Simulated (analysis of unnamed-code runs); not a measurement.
# H_i in Li₂O: formation energy and charge states

An H interstitial, placed behind an O atom, on its antibonding side (H_i) in Li₂O (Fm3̄m), in a supercell of 81 atoms, by PBEsol in Quantum ESPRESSO. Formation energies are given with chemical potentials of the pure elements. The solid line is the lowest formation energy, dotted lines continue each charge state, and the slope is the charge.

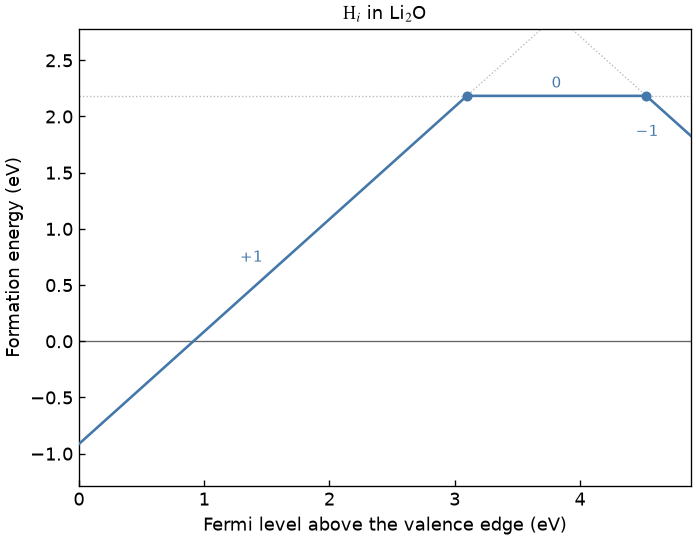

## Read from the plot

1. Which charge state is the lowest with the Fermi level 2.0 eV above the valence edge, and what does the defect cost there?
2. Where is the level ε(+1/0)?

## Answers

1. +1, at 1.09 eV.
2. 3.10 eV above the valence edge, which is 1.79 eV below the conduction edge.

Where a line runs below zero the crystal would take up the defect until the Fermi level has moved. Charge states from +1 to −1 were run. Only this site was run; in some charge states another one may be lower. The corrections for finite cell size reach 0.33 eV. The gap of 4.89 eV is that of PBEsol, which is as a rule too small; with a hybrid functional levels can move by an eV or more too. The chemical potential of H is that of the pure element; where a compound with the host's elements holds it more firmly, the true limit is lower, which raises all these energies alike and leaves the levels alone.

Unless a measurement is named, the values are calculated.

Wall times in the study that this comes from, which may hold more runs than are used here (Quantum ESPRESSO's pw.x and pp.x, relaxation of atoms and post-processing, Li54HO27, 82 atoms, cutoff 367.4 eV), all on 4 MPI ranks of Arm Neoverse V1, shared host:

| level | charge | wall time |
| --- | --- | --- |
| PBEsol | -1 | 14 min |
| PBEsol | +1 | 13 min |
| PBEsol, spin-polarised | 0 | 77 min |
